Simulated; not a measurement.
**Angle-resolved view of monolayer V2O5**

How far below the vacuum do the levels of monolayer V2O5 lie, and where along the normal do they sit?

Calculated with an electronic-structure code; DFT, PBEsol+U, plane-wave PAW, default files, scalar-relativistic.

## (1) Starting point

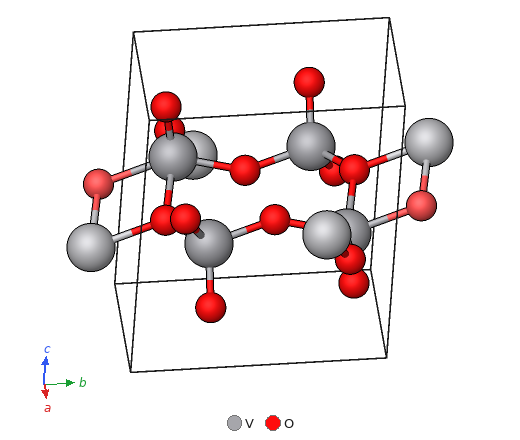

Start, viewed slightly off an axis; vanadium grey, oxygen red. Some periodic images of atoms are drawn too.

## (2) The crystal that the slab is cut from

The crystal itself, as given and without relaxation, is the reference for what the surface changes.

input.yaml reads:

```yaml
crystal:
  lattice:
    - [6.2899, 0.0, 0.0]
    - [1.605672, 6.39885, 0.0]
    - [1.276642, 1.340225, 7.127395]
  atoms:
    - { symbol: V, position: [0.319797, 0.163669, 0.607038], spin: 2.0 }
    - { symbol: V, position: [0.680203, 0.836331, 0.392962], spin: 2.0 }
    - { symbol: V, position: [0.836242, 0.284346, 0.437413], spin: 2.0 }
    - { symbol: V, position: [0.163758, 0.715654, 0.562587], spin: 2.0 }
    - { symbol: O, position: [0.714135, 0.54684, 0.474476] }
    - { symbol: O, position: [0.285865, 0.45316, 0.525524] }
    - { symbol: O, position: [0.359425, 0.118165, 0.822328] }
    - { symbol: O, position: [0.640575, 0.881835, 0.177672] }
    - { symbol: O, position: [0.976349, 0.297656, 0.231849] }
    - { symbol: O, position: [0.023651, 0.702344, 0.768151] }
    - { symbol: O, position: [0.619321, 0.126229, 0.46316] }
    - { symbol: O, position: [0.380679, 0.873771, 0.53684] }
    - { symbol: O, position: [0.024931, 0.168723, 0.607399] }
    - { symbol: O, position: [0.975069, 0.831277, 0.392601] }
magnetization:
  spin_polarized: true
kpoints:
  mp_grid: { grid: [4, 4, 4] }
scf:
  occupations: { method: fermi_dirac, width: 0.02 }
  n_extra_bands: 4
hamiltonian:
  xc: pbesol
  pseudopotentials: { kind: paw }
  hubbard:
    projectors: ortho-atomic
    sites: [{ species: V, l: d, u_eff: 3.25 }]
output:
  forces: true
  stress: true
```

On the command line:

```bash
> dft run input.yaml --threads 4 --pin off --max-ram 14336MiB --backend cpu --events-out ev --progress --plain --runs-dir out
```

Numbers of over 12 decimals in the logs are rounded to 6 here.

The log of the run:

```text
Warning: the band count 60 (scf.n_extra_bands) hosts the net moment |M| = 8.0000 μB (N_el = 112) but caps the reachable moment at 2·n_bands − N_el = 8.0000 μB, below the 74 bands that the automatic rule leaves for it — a moment growing past the seed, or the majority channel's smearing tail, pins there with fewer empty majority states than that count leaves; raise or omit scf.n_extra_bands unless the cap is intended
scf.n_extra_bands = 4 over 56 filled bands (N_el = 112.0): the run solves 60 bands
Engine: dft, aarch64-unknown-linux-gnu
Pseudopotentials: kind: paw
Pseudopotential: V, paw, valence charge 13, recommended cutoff 420 eV (normal), V.paw
Pseudopotential: O, paw, valence charge 6, recommended cutoff 420 eV (normal), O.paw
Functional definition: PBEsol
  exchange = pbesol_x
  correlation = pbesol_c
Crystal: 14 atoms, lattice volume = 286.864 Å³
Basis set: ecut = 420 eV, 5617 PW (Γ), exchange–correlation on 90×90×100 points (8 copies of the dense FFT grid, shifted against one another)
Bands: 60, of which v1, the nominal top of the filled ones, is band 56 counted from 1 (55 counted from 0)
Symmetry: 2 space group operations
Space group: P-1 (ITA 2), of the structure as read, at distance tolerance 6.6e-5 Å
Magnetic group: BNS 2.4 (UNI 4), of the structure as read, at distance tolerance 6.6e-5 Å
k-points: 36 of 64
Non-local potential: V, projectors of the file, l = 0: 3, l = 1: 2, l = 2: 3, l = 3: 1
Non-local potential: O, projectors of the file, l = 0: 2, l = 1: 2, l = 2: 1
PAW form: soft (Blöchl's): semilocal exchange-correlation on the pseudo side does not see the compensation charge
PAW frozen core: V, regenerated for the run's functional, and the local potential with it (the file was generated under x = pbe(κ = 0.804, μ = 0.219515), c = pbe(β = 0.066725))
PAW frozen core: O, regenerated for the run's functional, and the local potential with it (the file was generated under x = pbe(κ = 0.804, μ = 0.219515), c = pbe(β = 0.066725))
PAW one-centre angular grid: V, 590 points (default); XC on 64 Gauss nodes
PAW one-centre angular grid: O, 110 points (default); XC on 64 Gauss nodes
Initial density: superposition of atomic densities (chi_scale 0.1, normalization cell, long waves kept (reshape's long-wave potential 0.37 eV rms))
Starting moments: Σ|m| = 8 μB on 4 of 14 sites
Initial wavefunctions: pseudopotential atomic-orbital guess
Functional: x = pbesol(κ = 0.804, μ = 0.123457), c = pbesol(β = 0.046)
SCF iter   1: F=—  HF=-17143.194839 eV  |F-HF|=—  |Δ(HF+E_count)|=         —  Δρ=7.89e-2 (↑5.98e-2 ↓7.89e-2)  dr2=5.13e1  dr2_m=5.74e0  M=0.004 μB ∫|m|=7.717 μB  β_m=0.30  ethr=3.10e-3  ⟨swp⟩=3.7  Hψ=15951  notcnv=0
preconditioner: auto → Resta (q_TF=auto, 2.332 Å⁻¹)  ε∞=6.9  [insulator: Δε(μ)=0.160 eV  Ē_g=8.097 eV  σ=0.020 eV  W_gap=0.96  n_scr=56 (ndim 8)  ℏωp=19.6 eV  f_vac=0.335  D(μ)=0.22/eV (n_scr^D=0)  ε∞_Penn≈6.9]
spin=Collinear: Resta preconditioning applied to the charge; magnetization (m = ρ↑ − ρ↓) channel mixes plain (no charge-response kernel on spin).
SCF iter   2: F=—  HF=-17141.651543 eV  |F-HF|=—  |Δ(HF+E_count)|=    1.54e0  Δρ=6.80e-2 (↑6.80e-2 ↓4.52e-2)  dr2=1.53e1  dr2_m=5.07e0  M=0.000 μB ∫|m|=4.526 μB  β_m=0.30  ethr=3.10e-3  ⟨swp⟩=3.0  Hψ=10065  notcnv=0
SCF iter   3: F=—  HF=-17140.694241 eV  |F-HF|=—  |Δ(HF+E_count)|=   9.57e-1  Δρ=3.39e-2 (↑3.11e-2 ↓3.39e-2)  dr2=3.16e0  dr2_m=2.23e0  M=0.000 μB ∫|m|=4.863 μB  β_m=0.30  ethr=3.10e-3  ⟨swp⟩=2.2  Hψ=8531  notcnv=0
SCF iter   4: F=—  HF=-17140.489690 eV  |F-HF|=—  |Δ(HF+E_count)|=   2.05e-1  Δρ=2.69e-2 (↑1.98e-2 ↓2.69e-2)  dr2=1.61e0  dr2_m=1.23e0  M=0.000 μB ∫|m|=4.531 μB  β_m=0.30  ethr=2.82e-3  ⟨swp⟩=2.4  Hψ=7099  notcnv=0
SCF iter   5: F=—  HF=-17140.626527 eV  |F-HF|=—  |Δ(HF+E_count)|=   1.37e-1  Δρ=2.30e-2 (↑2.30e-2 ↓1.54e-2)  dr2=3.81e-1  dr2_m=9.30e-1  M=0.000 μB ∫|m|=3.749 μB  β_m=0.30  ethr=1.44e-3  ⟨swp⟩=2.2  Hψ=6500  notcnv=0
SCF iter   6: F=—  HF=-17140.827746 eV  |F-HF|=—  |Δ(HF+E_count)|=   2.01e-1  Δρ=1.63e-2 (↑1.29e-2 ↓1.63e-2)  dr2=1.90e-1  dr2_m=5.36e-1  M=0.000 μB ∫|m|=3.503 μB  β_m=0.30  ethr=3.40e-4  ⟨swp⟩=2.5  Hψ=7724  notcnv=0
SCF iter   7: F=—  HF=-17140.967201 eV  |F-HF|=—  |Δ(HF+E_count)|=   1.39e-1  Δρ=1.40e-2 (↑9.69e-3 ↓1.40e-2)  dr2=1.13e-1  dr2_m=3.63e-1  M=0.000 μB ∫|m|=3.148 μB  β_m=0.30  ethr=1.70e-4  ⟨swp⟩=2.7  Hψ=6535  notcnv=0
SCF iter   8: F=—  HF=-17141.056345 eV  |F-HF|=—  |Δ(HF+E_count)|=   8.91e-2  Δρ=1.10e-2 (↑1.10e-2 ↓9.68e-3)  dr2=2.49e-2  dr2_m=2.78e-1  M=0.000 μB ∫|m|=2.767 μB  β_m=0.30  ethr=1.01e-4  ⟨swp⟩=2.4  Hψ=5726  notcnv=0
Mixer restart at iter 8: flushing history
spin-set hold released at iteration 8 (site moments contracting): the magnetisation degrees of freedom join the quasi-Newton model from the next iteration; the mixer history was flushed
SCF iter   9: F=—  HF=-17141.126369 eV  |F-HF|=—  |Δ(HF+E_count)|=   7.00e-2  Δρ=8.94e-3 (↑8.44e-3 ↓8.94e-3)  dr2=1.25e-2  dr2_m=1.97e-1  M=0.000 μB ∫|m|=2.500 μB  β_m=0.56  ethr=2.22e-5  ⟨swp⟩=2.3  Hψ=6888  notcnv=0
[...]
SCF iter  18: F=—  HF=-17141.370389 eV  |F-HF|=—  |Δ(HF+E_count)|=   3.57e-7  Δρ=2.51e-5 (↑2.51e-5 ↓2.01e-5)  dr2=5.52e-6  dr2_m=2.33e-7  M=0.000 μB ∫|m|=0.002 μB  β_m=0.66  ethr=5.86e-9  ⟨swp⟩=2.0  Hψ=7200  notcnv=0
SCF iter  19: F=—  HF=-17141.370388 eV  |F-HF|=—  |Δ(HF+E_count)|=   5.05e-7  Δρ=1.70e-5 (↑1.15e-5 ↓1.70e-5)  dr2=1.82e-6  dr2_m=1.53e-7  M=0.000 μB ∫|m|=0.002 μB  β_m=0.64  ethr=4.93e-9  ⟨swp⟩=2.0  Hψ=7113  notcnv=0
SCF iter  20: F=—  HF=-17141.370388 eV  |F-HF|=—  |Δ(HF+E_count)|=   6.87e-8  Δρ=5.57e-6 (↑4.84e-6 ↓5.57e-6)  dr2=1.10e-7  dr2_m=5.95e-8  M=0.000 μB ∫|m|=0.001 μB  β_m=0.82  ethr=1.63e-9  ⟨swp⟩=2.3  Hψ=6366  notcnv=0
iter 21 did not close the SCF: its close was put off for a magnetic moment that had not settled (scf_convergence_deferred on its scf_iter line)
SCF iter  21: F=-17141.370388 eV  HF=-17141.370388 eV  |F-HF|=1.36e-8  |Δ(HF+E_count)|=   3.74e-8  Δρ=2.43e-6 (↑2.43e-6 ↓2.28e-6)  dr2=1.94e-8  dr2_m=1.04e-8  M=0.000 μB ∫|m|=0.000 μB  β_m=0.82  ethr=8.93e-11  ⟨swp⟩=4.0  Hψ=13466  notcnv=0
iter 22 did not close the SCF: its close was put off for a magnetic moment that had not settled (scf_convergence_deferred on its scf_iter line)
SCF iter  22: F=-17141.370388 eV  HF=-17141.370388 eV  |F-HF|=1.31e-10  |Δ(HF+E_count)|=   2.93e-9  Δρ=8.61e-7 (↑7.87e-7 ↓8.61e-7)  dr2=1.01e-9  dr2_m=1.59e-9  M=0.000 μB ∫|m|=0.000 μB  β_m=0.91  ethr=1.73e-11  ⟨swp⟩=1.5  Hψ=12115  notcnv=0
iter 23 did not close the SCF: its close was put off for a magnetic moment that had not settled (scf_convergence_deferred on its scf_iter line)
SCF iter  23: F=-17141.370388 eV  HF=-17141.370388 eV  |F-HF|=1.38e-9  |Δ(HF+E_count)|=   1.72e-9  Δρ=5.70e-7 (↑3.36e-7 ↓5.70e-7)  dr2=1.74e-9  dr2_m=2.36e-10  M=0.000 μB ∫|m|=0.000 μB  β_m=0.95  ethr=1.00e-12  ⟨swp⟩=1.0  Hψ=12481  notcnv=0
SCF iter  24: F=-17141.370388 eV  HF=-17141.370388 eV  |F-HF|=1.34e-9  |Δ(HF+E_count)|=  2.87e-10  Δρ=4.46e-7 (↑3.00e-7 ↓4.46e-7)  dr2=1.53e-9  dr2_m=3.26e-11  M=0.000 μB ∫|m|=0.000 μB  ethr=1.00e-12  ⟨swp⟩=1.0  Hψ=11907  notcnv=0
SCF 1 converged in 24 iterations: F = -17141.370388 eV  dr2 = 1.53e-9
  greatest PAW one-centre occupation: 1.000 electrons in one spin orbital (limit 2), on the V atom at site 3 (counted from 0), in its partial waves of l = 0
WARN: the starting moments were not kept: the SCF closed with an absolute magnetisation of 2.6e-5 μB, where they sum to 8 μB in size (4 sites). That is at most 0.1 of that sum. Measured as dr2_m measures the in/out step, that magnetisation stands 8.4e-11 eV from none, at or under the dr2_threshold of 1.0e-7 eV: it is no larger than a step whose dr2_m would equal this threshold. The system may hold no moment; this SCF [...]
SCF converged after 24 iterations
Magnetization: 0.0000 μB (56.0000 up, 56.0000 down)
Absolute magnetization: 0.0000 μB (∫|ρ↑−ρ↓|, with the PAW one-centre terms)
Spin contamination: 0.0000 ħ² per cell (⟨S²⟩ above its minimum at these occupations)
Per-site moments (μB) at R_I (Å): [(2.9749727621409734e-6, 0.659742), (2.9749727621607257e-6, 0.659742), (6.983063964559639e-7, 0.664202), (6.983063963503985e-7, 0.664202), (-1.1889468522353658e-6, 0.732106), (-1.1889468523439495e-6, 0.732106), (-2.5303591239662135e-6, 0.659742), (-2.530359124021396e-6, 0.659742), (4.2153561153387133e-7, 0.664202), (4.215356114225122e-7, 0.664202), (-6.027341350316272e-7, 0.771969), (-6.027341351533083e-7, 0.771969), (-1.1694752263630338e-6, 0.739520), (-1.1694752263441638e-6, 0.739520)]
Free energy (F): -17141.370388 eV
Harris-Foulkes:  -17141.370388 eV  (|F-HF|=1.34e-9)
Internal energy: -17141.370388 eV  (E = F + TS)
E sigma→0 (E₀):  -17141.370388 eV
Fermi energy:    0.634515 eV
--- Per-component energies (eV) ---
  E_band       = -1928.437426
  E_kinetic    = 3062.276363
  E_local      = -17896.082953  (includes V_loc(G=0)·N_el)
  E_nonlocal   = 281.569970
  E_hartree    = 7655.843800
  E_xc         = -1234.005988
  E_vxc        = -1576.891937  (∫ρ·V_xc dr)
  E_hubbard    = 13.942953  (on-site DFT+U / exact-exchange correction)
  E_vhub       = 6.903004  (the Hubbard potential's part of the band-sum identity)
  E_paw        = -5850.104850  (= ΣΔE_a)
  E_vpaw       = -1117.923325  (= ΣTr[D̂ρ^β])
  E_aug_tail   = 0.024782  (compensation charges beyond the density's cutoff)
  E_ewald      = -3175.786062
  E_core_change = 0.951595  (= ΣΔE_core)
  E_smearing   = -0.000000  (= −TS)
  E_closure    = -0.000000  (closes the sum)
  Σ components = -17141.370388   (vs F -17141.370388, Δ=0.00e0)
--- Forces (eV/Å), atoms counted from 1 ---
  atom   1  V      0.14116243     0.18500004     1.24651976
  atom   2  V     -0.14116243    -0.18500004    -1.24651976
  atom   3  V      0.61273734     0.04712523    -0.85132692
  atom   4  V     -0.61273734    -0.04712523     0.85132692
  atom   5  O      0.17474993    -0.15544494    -0.26610848
  atom   6  O     -0.17474993     0.15544494     0.26610848
  atom   7  O     -0.53934745    -0.01819291    -1.73679507
  atom   8  O      0.53934745     0.01819291     1.73679507
  atom   9  O     -0.76759003     0.18357855     1.57393530
  atom  10  O      0.76759003    -0.18357855    -1.57393530
  atom  11  O      0.12032309     0.02063653     0.07416046
  atom  12  O     -0.12032309    -0.02063653    -0.07416046
  atom  13  O      0.11847208     0.16379797    -0.57174335
  atom  14  O     -0.11847208    -0.16379797     0.57174335
  max |Σ_I F_I| component: 0.00e0 eV/Å
--- Stress (GPa, compression-positive) ---
       -4.974619       0.172550       0.111417
        0.172550      -4.892952      -0.154437
        0.111417      -0.154437      -6.811377
  P = ⅓ Tr σ = -5.5596 GPa (-55.596 kbar)
Occupation matrices written to <dir>
```

Elapsed: 60 s, on 4 threads of Arm Neoverse V2, shared host; peak memory 1.6 GiB; 3.9 min of CPU time.

In the SCF lines HF is the Harris–Foulkes energy and dr2 the Hartree energy of the density residual, in eV; the loop may stop once dr2 is under the threshold and the program's other checks hold. Hψ counts applications of the Hamiltonian.

Numbers from this step:

- free energy: -17141.3704 eV
- Fermi energy: 0.6345 eV
- gap by band count: 2.399 eV
- symmetry operations: 2
- pressure: -5.560 GPa

The starting moments died away, so the state found is non-magnetic.

[end of part 1 of 4]

[Logs are printed without paths, hosts, clocks, repeated set-up lines and the standing remarks that a program may print on its own settings, such as how far it seeks lower states.]

[Hosts, paths, dates, database ids (printed as entryN), source tags and the programs' standing remarks are cut or masked in the printed files.]

[Maps of the electrostatic potential energy from the program leave out the sawtooth potential of an applied field or a dipole correction, so their vacuum need not be flat; work functions include it.]
